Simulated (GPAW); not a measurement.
# HfS2: what the settings do to the optical spectrum, part 2 of 2

Aim: to see which settings the spectrum of HfS2 depends on, and what each costs.

GPAW 26.7.0; DFT, LDA, plane-wave PAW (GPAW data sets), scalar-relativistic, RPA, optical limit.

So far, electronic dielectric constant ε∞, mean over x, y and z (by symmetry where fewer were run): step 4 (dielectric function, RPA) 7.68.

### Step 8. Long-range kernel, α = 0.2 with scissors of 1.5 eV

The long-range kernel −α/q² adds an attraction of electron and hole with one typed parameter; it suits continuum excitons, not bound series.

This step: DFT, LDA, plane-wave PAW (GPAW data sets), scalar-relativistic, linear-response TDDFT with the long-range kernel, α = 0.2, optical limit (GPAW 26.7.0).

The input, df.py:

```python
from gpaw.response.df import DielectricFunction

df = DielectricFunction('full.gpw', frequencies={'type': 'nonlinear', 'domega0': 0.03, 'omega2': 8},
                        ecut=80,
                        eta=0.1,
                        nbands=46,
                        eshift=1.5,
                        txt='df.txt')
for direction in ['x']:
    df.get_dielectric_function(xc='LR0.2', direction=direction, filename=f'df_{direction}.csv')
```

The run is started by

```console
$ OMP_NUM_THREADS=1 python df.py
```

Numbers of over 12 decimals in the logs are rounded to 6 here.

Output:

```text
Using integrator: PointIntegrator
NonLinearFrequencyDescriptor(from 0.000 to 92.916 eV, 534 points)
Nonperiodic BCs:  [False False False]
Using integrator: PointIntegrator
NonLinearFrequencyDescriptor(from 0.000 to 92.916 eV, 534 points)
Nonperiodic BCs:  [False False False]

Calculating chi0 body with:
    Ground state adapter containing:
    Number of spins: 1
    Number of kpoints: 1152
    Number of irreducible kpoints: 131
    Number of completely occupied states: 12
    Number of partially occupied states: 12

    Linear response parametrization:
    q_c: [0.0, 0.0, 0.0]
[...]
Calculating chi0 optical extensions with:
    Ground state adapter containing:
    Number of spins: 1
    Number of kpoints: 1152
    Number of irreducible kpoints: 131
    Number of completely occupied states: 12
    Number of partially occupied states: 12

    Linear response parametrization:
    Number of frequency points: 534
    Planewave cutoff: 80.0
    Number of bands: 46
    Number of planewaves: 111
    Broadening (eta): 0.1
Integrating chi0 head and wings.

Symmetries of q_c:
    Direct symmetries (Uq -> q): 12
    Indirect symmetries (TUq -> q): 0
In total 12 allowed symmetries.

131 groups of equivalent kpoints. 88.628472% reduction.

Integral kind: spectral function wings
```

Run time: 36 s. Hardware: 1 thread of Arm Neoverse V1, shared host; peak memory 0.53 GiB.

This step gave:

| Item | Value |
| --- | --- |
| electronic dielectric constant ε∞ along x | 7.703 |
| main peak of Im epsilon, first axis | 3.892 eV |

The Im ε has structure finer than the step of the table below, so its rows give means over 1 eV, whole bins alone (the curve runs from 0 to 19.9 eV). Peaks (eV: height): base run 2.4: 17.5, 6.1: 8.12; long-range kernel, α = 0.2 with scissors of 1.5 eV 3.9: 21.5, 7.6: 8.47.

The runs together. The Im ε by photon energy; means over each step:

| photon energy (eV) | base run | long-range kernel, α = 0.2 with scissors of 1.5 eV |
| --- | --- | --- |
| 1 | 0.286 | 0.0647 |
| 2 | 7.48 | 0.209 |
| 3 | 9.30 | 2.40 |
| 4 | 3.34 | 14.8 |
| 5 | 5.26 | 5.04 |
| 6 | 7.42 | 4.43 |
| 7 | 6.45 | 7.27 |
| 8 | 4.46 | 7.42 |
| 9 | 3.49 | 4.86 |
| 10 | 2.92 | 3.81 |
| 11 | 1.56 | 3.08 |
| 12 | 1.23 | 2.06 |
| 13 | 1.35 | 1.20 |
| 14 | 1.31 | 1.25 |
| 15 | 1.20 | 1.37 |
| 16 | 0.973 | 1.20 |
| 17 | 0.734 | 1.10 |
| 18 | 0.637 | 0.827 |
| 19 | 0.487 | 0.682 |

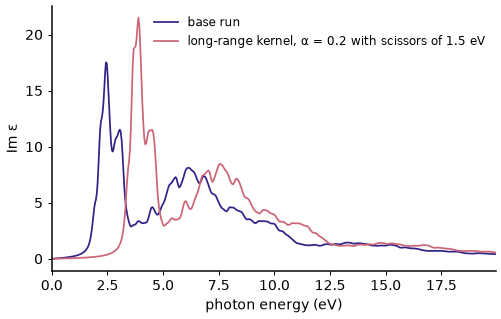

Im ε, plotted against photon energy.

ε∞ along x goes from 9.37 to 7.70 and the main peak goes from 2.45 to 3.89 eV, at about the same cost with the bands' step included (this step alone took 36 s, against 36 s). Kernel and scissors change together here, so their effects are mixed. The two runs hold different numbers of directions, so their times don't compare closely.

### Step 9. Bootstrap kernel with scissors of 0.5 eV

A long-range kernel whose strength is iterated with ε.

This step: DFT, LDA, plane-wave PAW (GPAW data sets), scalar-relativistic, linear-response TDDFT with the bootstrap kernel, optical limit (GPAW 26.7.0).

The input, df.py:

```python
from gpaw.response.df import DielectricFunction

df = DielectricFunction('full.gpw', frequencies={'type': 'nonlinear', 'domega0': 0.03, 'omega2': 8},
                        ecut=80,
                        eta=0.1,
                        nbands=46,
                        eshift=0.5,
                        txt='df.txt')
for direction in ['x']:
    df.get_dielectric_function(xc='Bootstrap', direction=direction, filename=f'df_{direction}.csv')
```

The run is started by

```console
$ OMP_NUM_THREADS=1 python df.py
```

Output:

```text
Using integrator: PointIntegrator
NonLinearFrequencyDescriptor(from 0.000 to 92.916 eV, 534 points)
Nonperiodic BCs:  [False False False]
Using integrator: PointIntegrator
NonLinearFrequencyDescriptor(from 0.000 to 92.916 eV, 534 points)
Nonperiodic BCs:  [False False False]

Calculating chi0 body with:
    Ground state adapter containing:
    Number of spins: 1
    Number of kpoints: 1152
    Number of irreducible kpoints: 131
    Number of completely occupied states: 12
    Number of partially occupied states: 12

    Linear response parametrization:
    q_c: [0.0, 0.0, 0.0]
[...]
Calculating chi0 optical extensions with:
    Ground state adapter containing:
    Number of spins: 1
    Number of kpoints: 1152
    Number of irreducible kpoints: 131
    Number of completely occupied states: 12
    Number of partially occupied states: 12

    Linear response parametrization:
    Number of frequency points: 534
    Planewave cutoff: 80.0
    Number of bands: 46
    Number of planewaves: 111
    Broadening (eta): 0.1
Integrating chi0 head and wings.

Symmetries of q_c:
    Direct symmetries (Uq -> q): 12
    Indirect symmetries (TUq -> q): 0
In total 12 allowed symmetries.

131 groups of equivalent kpoints. 88.628472% reduction.

Integral kind: spectral function wings
```

The job ended after 35 s (1 thread; peak memory 0.53 GiB).

Numbers from this step:

```
electronic dielectric constant ε∞ along x : 9.186
main peak of Im epsilon, first axis       : 2.904 eV
```

The Im ε has structure finer than the step of the table below, so its rows give means over 1 eV, whole bins alone (the curve runs from 0 to 19.9 eV). Peaks (eV: height): base run 2.4: 17.5, 6.1: 8.12; bootstrap kernel with scissors of 0.5 eV 2.9: 21.0, 6.5: 8.44.

The runs together. Im ε against photon energy; means over each step:

| photon energy (eV) | base run | bootstrap kernel with scissors of 0.5 eV |
| --- | --- | --- |
| 1 | 0.286 | 0.169 |
| 2 | 7.48 | 2.20 |
| 3 | 9.30 | 14.4 |
| 4 | 3.34 | 5.09 |
| 5 | 5.26 | 4.35 |
| 6 | 7.42 | 7.18 |
| 7 | 6.45 | 7.46 |
| 8 | 4.46 | 4.91 |
| 9 | 3.49 | 3.85 |
| 10 | 2.92 | 3.12 |
| 11 | 1.56 | 2.08 |
| 12 | 1.23 | 1.21 |
| 13 | 1.35 | 1.25 |
| 14 | 1.31 | 1.36 |
| 15 | 1.20 | 1.19 |
| 16 | 0.973 | 1.10 |
| 17 | 0.734 | 0.821 |
| 18 | 0.637 | 0.675 |
| 19 | 0.487 | 0.540 |

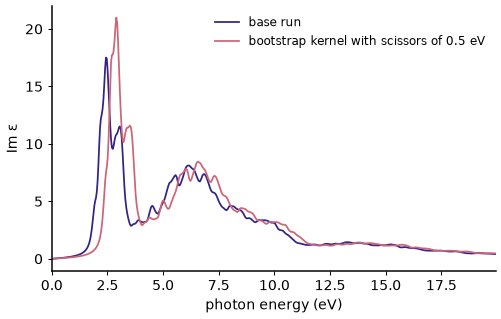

Im ε against photon energy.

ε∞ along x goes from 9.37 to 9.19 and the main peak goes from 2.45 to 2.90 eV, at about the same cost with the bands' step included (this step alone took 35 s, against 36 s). Kernel and scissors change together here, so their effects are mixed. The two runs hold different numbers of directions, so their times don't compare closely.

### Step 10. Cost and result

Missteps, static runs and runs along another axis are left out of this table.

Times include the step that made the bands; memory is that of the last step alone.

Times are for 1 thread of Arm Neoverse V1, shared host. Results by setting:

| no. | run | electronic dielectric constant ε∞ along x | time | memory (GiB) |
| --- | --- | --- | --- | --- |
| 1 | dielectric function, RPA | 9.370 | 4 min | 0.53 |
| 2 | fewer bands | 9.243 | 3.7 min | 0.52 |
| 3 | broadening, 0.02 eV (k not converged) | 9.378 | 4 min | 0.53 |
| 4 | long-range kernel, α = 0.2 with scissors of 1.5 eV | 7.703 | 4 min | 0.53 |
| 5 | bootstrap kernel with scissors of 0.5 eV | 9.186 | 4 min | 0.53 |

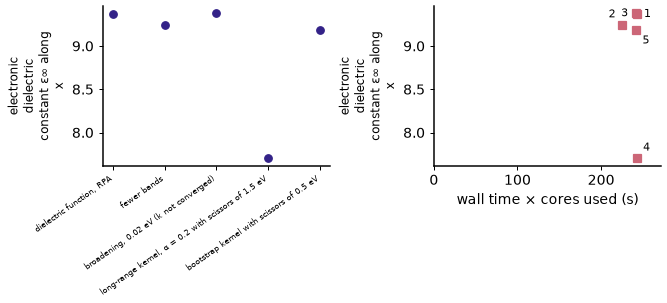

The series as plots; the last panel sets the first result against cost, with the runs numbered as in the table.

### Step 11. Outcome

- electronic dielectric constant ε∞, mean over x, y and z (by symmetry where fewer were run) (RPA): 7.68
- main peak of Im epsilon, first axis: 2.45 eV

What this shows: ε∞, missteps apart, moves most in “long-range kernel, α = 0.2 with scissors of 1.5 eV, E ∥ x” (-18 %), “bootstrap kernel with scissors of 0.5 eV, E ∥ x” (-2 %) and “fewer bands, E ∥ x” (-1 %). It changes by under 1 % in “broadening, 0.02 eV, E ∥ x”. On the mesh the gap is 1.04 eV and the least direct gap 1.78 eV, so on this mesh the band edges lie at different points. Across the runs of step 10 the electronic dielectric constant ε∞ along x runs from 7.70 (long-range kernel, α = 0.2 with scissors of 1.5 eV) to 9.38 (broadening, 0.02 eV (k not converged)). In the base spectrum excitons and phonon-assisted transitions are missing; LDA gaps are as a rule too small, which pulls the onset down and ε∞ up. Long-range and bootstrap kernels model the attraction of electron and hole only roughly. Spin-orbit coupling is left out although heavy atoms are present. The sum runs over mesh points, so small or evenly spaced maxima can still be ripples of the mesh. In this version of GPAW the matrix elements of the optical limit are incomplete, which can lower ε − 1 by up to a tenth where first-row anions or d states rule, and shift it by more in d metals.

[Machine, clock and banner lines and Python warnings are left out of the logs.]

[Logs are printed without paths, hosts, clocks, repeated set-up lines and the standing remarks that a program may print on its own settings, such as how far it seeks lower states.]

[Hosts, paths, dates, database ids (printed as entryN), source tags and the programs' standing remarks are cut or masked in the printed files.]
